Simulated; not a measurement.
# LuH₂: vibrational heat capacity

LuH₂ in the cubic space group Fm3̄m, a = 4.958 Å. The phonons behind the curve were computed with PBEsol by linear response on a 4 × 4 × 4 mesh of wavevectors (a plane-wave cutoff of 420 eV and 16 × 16 × 16 k-points), at the computed lattice constants.

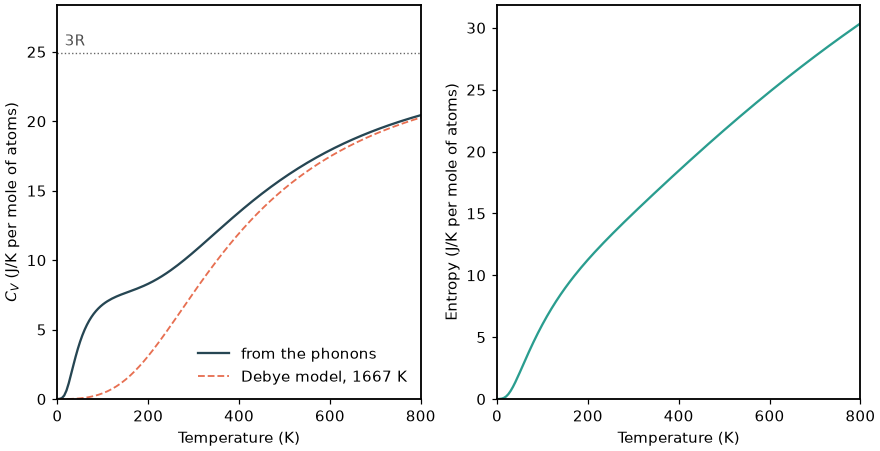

At 300 K the heat capacity is 10.6 J/K per mole of atoms, 42 % of the classical 3R = 24.9. Half of 3R is reached at 366 K. The highest phonon frequency is 1207 cm⁻¹, which corresponds to 1736 K: far below that temperature the stiffest modes are hardly excited. The dashed line is a Debye model with 1667 K, taken from the second moment of the spectrum. It departs most near 120 K, where it is 6.5 J/K lower than the sum over the computed modes. The vibrational entropy at 300 K is 14.9 J/K per mole of atoms. All of this is harmonic, at constant volume.

The run (DFPT phonons, PBEsol, LuH2, 3 atoms, k-mesh 16×16×16, cutoff 420 eV, q-mesh 4×4×4) took 9.2 min on 4 threads of Arm Neoverse V1, shared host.
